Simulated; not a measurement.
**Geometry relaxation of CaSi2F2 (part 1 of 3)**

System: CaSi2F2 (interface cell, 15 atoms in the cell).
Method: DFT PBE, scalar-relativistic, plane waves, PAW, no spin polarisation.

The structure derives from an entry of the Crystallography Open Database. It belongs to a series of runs on one base structure; here: film shifted by (0.5, 0.5) in the plane. Figures and captions count atoms from 1; the log counts them from 0 in places.

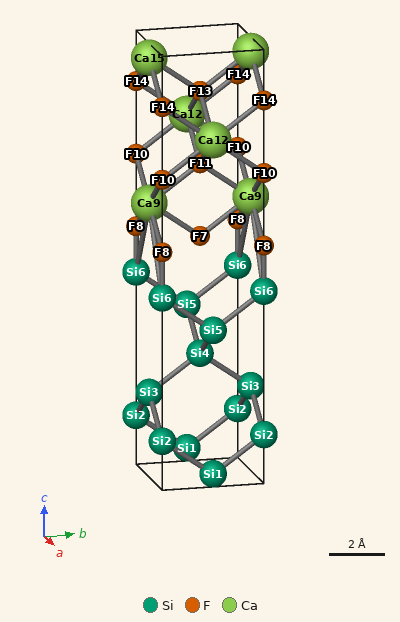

Fig. 1: The starting structure (ball-and-stick view of the cell of the calculation, seen slightly off an axis; atoms are numbered from 1 in the order of the input).

## Summary

- outcome: converged
- electrons treated: 96
- free energy: −14130.2048 eV
- Fermi energy: 6.241 eV
- gap on the k-point mesh: none (metallic)
- final volume: 263.27 Å³
- largest force (length of the vector) at the end: 0.008 eV/Å
- hardware: 4 threads of Intel Xeon @ 2.50GHz (Skylake/Cascade Lake), 12 GiB of memory available, shared host
- wall time: 3.1 min (CPU time 12 min)
- peak memory: 1 GiB

## Remarks

Warnings of the run: the structure was made exactly symmetric.

## Input file
```yaml
crystal:
  lattice:
    - [3.8677060746, 0.0, 0.0]
    - [0.0, 3.8677060746, 0.0]
    - [0.0, 0.0, 16.5453826382]
  atoms:
    - { symbol: Si, position: [0.0, 0.5, 0.0302199116] }
    - { symbol: Si, position: [0.0, 0.0, 0.1128677793] }
    - { symbol: Si, position: [-0.5, 0.0, 0.1955156471] }
    - { symbol: Si, position: [-0.5, -0.5, 0.2781635149] }
    - { symbol: Si, position: [-1.0, -0.5, 0.3608113826] }
    - { symbol: Si, position: [-1.0, -1.0, 0.4434592504] }
    - { symbol: F, position: [-0.5, -0.5, 0.5486245426] }
    - { symbol: F, position: [-0.9999993564, -6.436e-07, 0.5486245426] }
    - { symbol: Ca, position: [-1.4999988055, -0.9999994491, 0.6322512536] }
    - { symbol: F, position: [-0.9999982546, -0.9999982546, 0.7158779645] }
    - { symbol: F, position: [-1.499997611, -0.4999988981, 0.7158779645] }
    - { symbol: Ca, position: [-1.9999970601, -1.4999977036, 0.7995046754] }
    - { symbol: F, position: [-1.4999965091, -1.4999965091, 0.8831313864] }
    - { symbol: F, position: [-1.9999958656, -0.9999971527, 0.8831313864] }
    - { symbol: Ca, position: [-2.4999953146, -1.9999959582, 0.9667580973] }
basis:
  ecutwfc: 420
kpoints:
  mp_grid: { grid: [7, 7, 2] }
hamiltonian:
  xc: pbe
scf:
  occupations: { method: gaussian, width: 0.05 }
output:
  forces: true
  stress: true
  eigenvalues: true
  populations: true
  write_density: true
  write_potential: true
  elf: true
  volumetric_format: npy
relax:
  adjacent_minimum: "off"
  f_tol: 0.02
  max_steps: 70
  cell: { fix: [a, b, gamma, alpha, beta], stress_tol: 0.15 }
```

Run as:
```bash
dft run input.yaml --threads 4 --pin off --max-ram 10240MiB --backend cpu --events-out ev --progress --plain --runs-dir out
```

## Log
```
Warning: the atoms were moved onto the symmetric positions of the space group found under crystal.symmetry.tolerance 1.0e-5 (fractional; no operation is sought that the atoms, as they stand in a round, miss by more than twice it, and no atom is moved by as much as it), and the run uses the moved positions. Before a round's move an operation carried an atom to 3.44e-5 Å from where it should land, the largest such distance. Atom 14 (counting from 0) moved farthest, by 2.39e-5 Å; the longest move in fractions of the cell, of whichever atom, is 0.61 of the tolerance, in 1 round. To run the atoms as typed, lower crystal.symmetry.tolerance until the operations that they miss are no longer found, or set crystal.symmetry.detect: false (a key that needs symmetry detection or time reversal refuses this as the deck is read). The positions used, in the order of the run's atom list: position: [-4.958996741347664e-17, 0.4999999999999999, 0.0302199116]; position: [-4.958996741347664e-17, -8.141638337360972e-17, 0.1128677793]; position: [-0.5, -8.141638337360972e-17, 0.1955156471]; position: [-0.5, -0.5, 0.2781635149]; position: [-1.0, -0.5, 0.3608113826]; position: [-1.0, -1.0, 0.4434592504]; position: [-0.5, -0.5, 0.5486245426]; position: [-1.0, -1.2041886246288123e-16, 0.5486245426]; position: [-1.5, -1.0, 0.6322512536]; position: [-1.0, -1.0, 0.7158779645]; position: [-1.5, -0.5, 0.7158779645]; position: [-2.0, -1.5, 0.7995046754]; position: [-1.5, -1.5, 0.8831313864]; position: [-2.0, -1.0, 0.8831313864]; position: [-2.5, -2.0, 0.9667580973];
Engine: dft, x86_64-unknown-linux-gnu
Pseudopotentials: kind: paw
Pseudopotential: Si, paw, valence charge 4, recommended cutoff 420 eV (normal), Si.paw
Pseudopotential: F, paw, valence charge 7, recommended cutoff 420 eV (normal), F.paw
Pseudopotential: Ca, paw, valence charge 10, recommended cutoff 420 eV (normal), Ca.paw
Functional definition: PBE
  parameter kappa = 0.804
  parameter beta = 0.06672455060314922
  exchange = pbe_x(kappa = kappa, mu = beta*pi^2/3)
  correlation = pbe_c(beta = beta)
Crystal: 15 atoms, lattice volume = 247.505 Å³
Basis set: ecut = 420 eV, 4847 PW (Γ), exchange–correlation on 54×54×240 points (8 copies of the dense FFT grid, shifted against one another)
Bands: 63, of which v1, the nominal top of the filled ones, is band 48 counted from 1 (47 counted from 0)
Symmetry: 4 space group operations
Space group: Pmm2 (ITA 25), of the structure as read, at distance tolerance 6.3e-5 Å
k-points: 32 of 98
Non-local potential: Si, projectors of the file, l = 0: 2, l = 1: 2, l = 2: 2
Non-local potential: F, projectors of the file, l = 0: 2, l = 1: 2, l = 2: 1
Non-local potential: Ca, projectors of the file, l = 0: 3, l = 1: 2, l = 2: 2
PAW form: soft (Blöchl's): semilocal exchange-correlation on the pseudo side does not see the compensation charge
PAW one-centre angular grid: Si, 110 points (default); XC on 64 Gauss nodes
PAW one-centre angular grid: F, 110 points (default); XC on 64 Gauss nodes
PAW one-centre angular grid: Ca, 110 points (default); XC on 64 Gauss nodes
Initial density: superposition of atomic densities (neutral atoms: chi_scale 0, normalization atom), corrected by the library's trained network
Initial wavefunctions: pseudopotential atomic-orbital guess
Functional: x = pbe(κ = 0.804, μ = 0.2195149727645171), c = pbe(β = 0.06672455060314922)
SCF iter   1: F=—  HF=-14128.946863 eV  |F-HF|=—  |Δ(HF+E_count)|=         —  Δρ=3.15e-3  dr2=8.98e-2  ethr=1.77e-3  ⟨swp⟩=9.1  Hψ=9944  notcnv=0  defer=131
preconditioner: auto → LDOS  [metal: Δε(μ)=0.017 eV  Ē_g=8.755 eV  σ=0.050 eV  W_gap=0.19  n_scr=60 (ndim 8)  ℏωp=18.3 eV  f_vac=0.026  D(μ)=4.14/eV (n_scr^D=20)  β→1.0]
SCF iter   2: F=—  HF=-14128.942351 eV  |F-HF|=—  |Δ(HF+E_count)|=   4.51e-3  Δρ=2.68e-3  dr2=2.43e-2  ethr=9.36e-5  ⟨swp⟩=2.8  Hψ=3460  notcnv=0  defer=276
SCF iter   3: F=—  HF=-14128.939700 eV  |F-HF|=—  |Δ(HF+E_count)|=   2.65e-3  Δρ=1.88e-3  dr2=7.19e-3  ethr=2.53e-5  ⟨swp⟩=2.0  Hψ=3266  notcnv=0  defer=276
SCF iter   4: F=—  HF=-14128.938167 eV  |F-HF|=—  |Δ(HF+E_count)|=   1.53e-3  Δρ=4.85e-4  dr2=8.76e-4  ethr=7.49e-6  ⟨swp⟩=2.0  Hψ=3429  notcnv=0  defer=276
SCF iter   5: F=—  HF=-14128.938069 eV  |F-HF|=—  |Δ(HF+E_count)|=   9.87e-5  Δρ=1.97e-4  dr2=1.61e-4  ethr=9.13e-7  ⟨swp⟩=2.0  Hψ=3094  notcnv=0  defer=276
SCF iter   6: F=—  HF=-14128.938063 eV  |F-HF|=—  |Δ(HF+E_count)|=   5.94e-6  Δρ=8.11e-5  dr2=4.07e-5  ethr=1.67e-7  ⟨swp⟩=2.0  Hψ=2875  notcnv=0  defer=276
SCF iter   7: F=—  HF=-14128.937537 eV  |F-HF|=—  |Δ(HF+E_count)|=   5.26e-4  Δρ=3.03e-5  dr2=7.20e-6  ethr=4.24e-8  ⟨swp⟩=2.0  Hψ=2413  notcnv=0  defer=276
SCF iter   8: F=—  HF=-14128.937537 eV  |F-HF|=—  |Δ(HF+E_count)|=   1.05e-7  Δρ=1.87e-5  dr2=1.22e-6  ethr=7.50e-9  ⟨swp⟩=2.0  Hψ=2162  notcnv=0  defer=276
SCF iter   9: F=—  HF=-14128.937537 eV  |F-HF|=—  |Δ(HF+E_count)|=   2.01e-8  Δρ=9.33e-6  dr2=1.83e-7  ethr=1.27e-9  ⟨swp⟩=2.0  Hψ=2998  notcnv=0  defer=276
SCF iter  10: F=-14128.937537 eV  HF=-14128.937537 eV  |F-HF|=5.80e-9  |Δ(HF+E_count)|=   2.36e-8  Δρ=3.80e-6  dr2=2.94e-8  ethr=1.04e-10  ⟨swp⟩=19.3  Hψ=16207  notcnv=0
SCF 1 converged in 10 iterations: F = -14128.937537 eV  dr2 = 2.94e-8
  greatest PAW one-centre occupation: 0.995 electrons in one spin orbital (limit 2), on the Ca atom at site 11 (counted from 0), in its partial waves of l = 0
relax step   1: F+E_penalty+E_count = -14128.93753693 eV  Δ(F+E_penalty+E_count) = +0.000e0 eV  max|allowed force component| = 1.948e0 eV/Å  Δτ_max = 0.0000 Å  P = +0.894 GPa  Ω = 247.505 Å³  fix = [a, b, alpha, beta, gamma]  reactions: a +1.701, b +0.790 GPa  (10 SCF iters, dr2 threshold 1.00e-7 eV, accepted)
Crystal: 15 atoms, lattice volume = 250.854 Å³
Basis set: ecut = 420 eV, 4961 PW (Γ), exchange–correlation on 54×54×240 points (8 copies of the dense FFT grid, shifted against one another)
Initial density: handed on by an earlier stage of this run
Initial wavefunctions: those handed on with the density
SCF iter   1: F=—  HF=-14130.063113 eV  |F-HF|=—  |Δ(HF+E_count)|=         —  Δρ=1.62e-2  dr2=3.19e0  ethr=3.10e-3  ⟨swp⟩=6.5  Hψ=7909  notcnv=0  defer=104
preconditioner: auto → LDOS  [insulator: Δε(μ)=0.281 eV  Ē_g=8.981 eV  σ=0.050 eV  W_gap=0.60  n_scr=52 (ndim 8)  ℏωp=18.2 eV  f_vac=0.024  D(μ)=1.45/eV (n_scr^D=4)  ε∞_Penn≈5.1  β→1.0]
SCF iter   2: F=—  HF=-14129.902869 eV  |F-HF|=—  |Δ(HF+E_count)|=   1.60e-1  Δρ=1.32e-2  dr2=1.39e0  ethr=3.10e-3  ⟨swp⟩=3.1  Hψ=3960  notcnv=0  defer=280
SCF iter   3: F=—  HF=-14129.678022 eV  |F-HF|=—  |Δ(HF+E_count)|=   2.25e-1  Δρ=2.58e-3  dr2=9.40e-2  ethr=1.45e-3  ⟨swp⟩=2.7  Hψ=3855  notcnv=0  defer=291
SCF iter   4: F=—  HF=-14129.670378 eV  |F-HF|=—  |Δ(HF+E_count)|=   7.64e-3  Δρ=1.55e-3  dr2=1.63e-2  ethr=9.79e-5  ⟨swp⟩=2.0  Hψ=2555  notcnv=0  defer=291
SCF iter   5: F=—  HF=-14129.668631 eV  |F-HF|=—  |Δ(HF+E_count)|=   1.75e-3  Δρ=8.73e-4  dr2=2.27e-3  ethr=1.70e-5  ⟨swp⟩=2.0  Hψ=2922  notcnv=0  defer=291
SCF iter   6: F=—  HF=-14129.668236 eV  |F-HF|=—  |Δ(HF+E_count)|=   3.95e-4  Δρ=1.71e-4  dr2=1.29e-4  ethr=2.36e-6  ⟨swp⟩=2.0  Hψ=3136  notcnv=0  defer=291
SCF iter   7: F=—  HF=-14129.667800 eV  |F-HF|=—  |Δ(HF+E_count)|=   4.36e-4  Δρ=9.50e-5  dr2=1.79e-5  ethr=1.34e-7  ⟨swp⟩=2.0  Hψ=3310  notcnv=0  defer=291
SCF iter   8: F=—  HF=-14129.667799 eV  |F-HF|=—  |Δ(HF+E_count)|=   1.50e-6  Δρ=3.08e-5  dr2=1.80e-6  ethr=1.87e-8  ⟨swp⟩=2.0  Hψ=3110  notcnv=0  defer=291
SCF iter   9: F=-14129.667799 eV  HF=-14129.667799 eV  |F-HF|=1.61e-7  |Δ(HF+E_count)|=   3.77e-7  Δρ=1.01e-5  dr2=2.17e-7  ethr=1.56e-9  ⟨swp⟩=22.4  Hψ=18761  notcnv=0
SCF 2 converged in 9 iterations: F = -14129.667799 eV  dr2 = 2.17e-7
[... from here on the iterations of each SCF are left out, up to the last one ...]
relax step   2: F+E_penalty+E_count = -14129.66779931 eV  Δ(F+E_penalty+E_count) = -7.303e-1 eV  max|allowed force component| = 1.309e0 eV/Å  Δτ_max = 0.1941 Å  P = +0.444 GPa  Ω = 250.854 Å³  energy of the carried Pulay correction = -6.087e-3 eV  fix = [a, b, alpha, beta, gamma]  reactions: a +0.415, b +0.400 GPa  (9 SCF iters, dr2 threshold 1.50e-6 eV, accepted)
Crystal: 15 atoms, lattice volume = 257.233 Å³
Basis set: ecut = 420 eV, 5049 PW (Γ), exchange–correlation on 54×54×240 points (8 copies of the dense FFT grid, shifted against one another)
preconditioner: auto → LDOS  [metal: Δε(μ)=0.025 eV  Ē_g=9.054 eV  σ=0.050 eV  W_gap=0.26  n_scr=52 (ndim 8)  ℏωp=17.9 eV  f_vac=0.023  D(μ)=4.94/eV (n_scr^D=30)  β→1.0]
SCF 3 converged in 9 iterations: F = -14130.098192 eV  dr2 = 1.33e-6
relax step   3: F+E_penalty+E_count = -14130.09819232 eV  Δ(F+E_penalty+E_count) = -4.304e-1 eV  max|allowed force component| = 6.576e-1 eV/Å  Δτ_max = 0.1949 Å  P = -0.064 GPa  Ω = 257.233 Å³  energy of the carried Pulay correction = -1.746e-2 eV  fix = [a, b, alpha, beta, gamma]  reactions: a -0.783, b +0.275 GPa  (9 SCF iters, dr2 threshold 1.50e-6 eV, accepted)
Crystal: 15 atoms, lattice volume = 259.224 Å³
Basis set: ecut = 420 eV, 5113 PW (Γ), exchange–correlation on 54×54×240 points (8 copies of the dense FFT grid, shifted against one another)
preconditioner: auto → LDOS  [insulator: Δε(μ)=0.193 eV  Ē_g=8.945 eV  σ=0.050 eV  W_gap=0.53  n_scr=52 (ndim 8)  ℏωp=17.9 eV  f_vac=0.023  D(μ)=1.17/eV (n_scr^D=4)  ε∞_Penn≈5.0  β→1.0]
SCF 4 converged in 7 iterations: F = -14130.126615 eV  dr2 = 1.27e-6
  Residual-converged pass: ⟨swp⟩=1.0  Hψ=2145  notcnv=0  max |occ|·‖R‖ = 7.0e-9 eV (tolerance 1.0e-8 eV)  dr2=1.27e-6  dr2_onsite=3.29e-8  max |Δocc| = 5.0e-11
relax step   4: F+E_penalty+E_count = -14130.12661525 eV  Δ(F+E_penalty+E_count) = -2.842e-2 eV  max|allowed force component| = 5.033e-1 eV/Å  Δτ_max = 0.0439 Å  P = -0.228 GPa  Ω = 259.224 Å³  energy of the carried Pulay correction = -2.095e-2 eV  fix = [a, b, alpha, beta, gamma]  reactions: a -1.016, b +0.218 GPa  (7 SCF iters, dr2 threshold 1.50e-6 eV, accepted)
Crystal: 15 atoms, lattice volume = 261.805 Å³
Basis set: ecut = 420 eV, 5155 PW (Γ), exchange–correlation on 54×54×240 points (8 copies of the dense FFT grid, shifted against one another)
preconditioner: auto → LDOS  [metal: Δε(μ)=0.003 eV  Ē_g=8.924 eV  σ=0.050 eV  W_gap=0.03  n_scr=52 (ndim 8)  ℏωp=17.8 eV  f_vac=0.027  D(μ)=0.97/eV (n_scr^D=4)  β→1.0]
SCF 5 converged in 8 iterations: F = -14130.148311 eV  dr2 = 6.55e-7
relax step   5: F+E_penalty+E_count = -14130.14831134 eV  Δ(F+E_penalty+E_count) = -2.170e-2 eV  max|allowed force component| = 2.681e-1 eV/Å  Δτ_max = 0.1132 Å  P = -0.523 GPa  Ω = 261.805 Å³  energy of the carried Pulay correction = -2.543e-2 eV  fix = [a, b, alpha, beta, gamma]  reactions: a -1.136, b -0.010 GPa  (8 SCF iters, dr2 threshold 1.50e-6 eV, accepted)
Crystal: 15 atoms, lattice volume = 261.176 Å³
preconditioner: auto → LDOS  [insulator: Δε(μ)=0.186 eV  Ē_g=8.868 eV  σ=0.050 eV  W_gap=0.50  n_scr=52 (ndim 8)  ℏωp=17.8 eV  f_vac=0.024  D(μ)=1.03/eV (n_scr^D=4)  ε∞_Penn≈5.0  β→1.0]
SCF 6 converged in 6 iterations: F = -14130.154281 eV  dr2 = 9.36e-7
relax step   6: F+E_penalty+E_count = -14130.15428144 eV  Δ(F+E_penalty+E_count) = -5.970e-3 eV  max|allowed force component| = 3.402e-2 eV/Å  Δτ_max = 0.0202 Å  P = -0.338 GPa  Ω = 261.176 Å³  energy of the carried Pulay correction = -2.434e-2 eV  fix = [a, b, alpha, beta, gamma]  reactions: a -1.027, b -0.004 GPa  (6 SCF iters, dr2 threshold 1.50e-6 eV, accepted)
Crystal: 15 atoms, lattice volume = 261.308 Å³
preconditioner: auto → LDOS  [metal: Δε(μ)=0.003 eV  Ē_g=8.894 eV  σ=0.050 eV  W_gap=0.03  n_scr=52 (ndim 8)  ℏωp=17.8 eV  f_vac=0.025  D(μ)=1.00/eV (n_scr^D=4)  β→1.0]
SCF 7 converged in 6 iterations: F = -14130.154248 eV  dr2 = 1.91e-8
relax step   7: F+E_penalty+E_count = -14130.15424782 eV  Δ(F+E_penalty+E_count) = +3.362e-5 eV  max|allowed force component| = 1.260e-2 eV/Å  Δτ_max = 0.0057 Å  P = -0.361 GPa  Ω = 261.308 Å³  energy of the carried Pulay correction = -2.457e-2 eV  fix = [a, b, alpha, beta, gamma]  reactions: a -1.066, b -0.000 GPa  (6 SCF iters, dr2 threshold 7.23e-8 eV, accepted)
Initial wavefunctions: pseudopotential atomic-orbital guess (no wavefunctions were taken with the density)
preconditioner: auto → LDOS  [metal: Δε(μ)=0.003 eV  Ē_g=8.892 eV  σ=0.050 eV  W_gap=0.03  n_scr=52 (ndim 8)  ℏωp=17.8 eV  f_vac=0.025  D(μ)=1.00/eV (n_scr^D=4)  β→1.0]
SCF 8 converged in 7 iterations: F = -14130.201024 eV  dr2 = 3.55e-10
relax step   8: F+E_penalty+E_count = -14130.20102446 eV  Δ(F+E_penalty+E_count) = -4.678e-2 eV  max|allowed force component| = 1.158e-2 eV/Å  Δτ_max = 0.0000 Å  P = -0.037 GPa  Ω = 261.308 Å³  fix = [a, b, alpha, beta, gamma]  reactions: a -0.887, b +0.180 GPa  stress off target by 5.96e-1 GPa on what of the cell is left free  SCF on the basis re-selected at this cell (its energy is not comparable with the rows above)  (7 SCF iters)
basis re-selected at this cell: Δ(F+E_penalty+E_count) = -4.678e-2 eV, ΔP = +0.323 GPa vs the last step (what re-selecting the basis moved, of the pressure what is left beyond the Pulay correction that the steps carried, after the strain that the cell walked since its last selection, with what the two solves' SCF thresholds leave and, on support functions, any second-order correction that the steps lacked; it is no measure of the basis error at this ecutwfc). This SCF's stress stands 5.96e-1 GPa from its target on what of the cell is left free (relax.cell.stress_tol is 1.50e-1 GPa) and its largest allowed force component is 1.16e-2 eV/Å (relax.f_tol is 2.00e-2 eV/Å): not within both, so this SCF does not close the relaxation
Crystal: 15 atoms, lattice volume = 263.161 Å³
Basis set: ecut = 420 eV, 5195 PW (Γ), exchange–correlation on 54×54×240 points (8 copies of the dense FFT grid, shifted against one another)
preconditioner: auto → LDOS  [metal: Δε(μ)=0.002 eV  Ē_g=8.932 eV  σ=0.050 eV  W_gap=0.03  n_scr=52 (ndim 8)  ℏωp=17.7 eV  f_vac=0.027  D(μ)=0.99/eV (n_scr^D=4)  β→1.0]
SCF 9 converged in 6 iterations: F = -14130.201479 eV  dr2 = 8.17e-7
  Residual-converged pass: ⟨swp⟩=1.1  Hψ=2146  notcnv=0  max |occ|·‖R‖ = 7.0e-9 eV (tolerance 1.0e-8 eV)  dr2=8.17e-7  dr2_onsite=2.67e-8  max |Δocc| = 3.2e-13
relax step   9: F+E_penalty+E_count = -14130.20147879 eV  Δ(F+E_penalty+E_count) = -4.543e-4 eV  max|allowed force component| = 5.182e-2 eV/Å  Δτ_max = 0.0293 Å  P = -0.338 GPa  Ω = 263.161 Å³  energy of the carried Pulay correction = -3.177e-3 eV  fix = [a, b, alpha, beta, gamma]  reactions: a -1.051, b -0.018 GPa  (6 SCF iters, dr2 threshold 8.88e-7 eV, accepted)
```
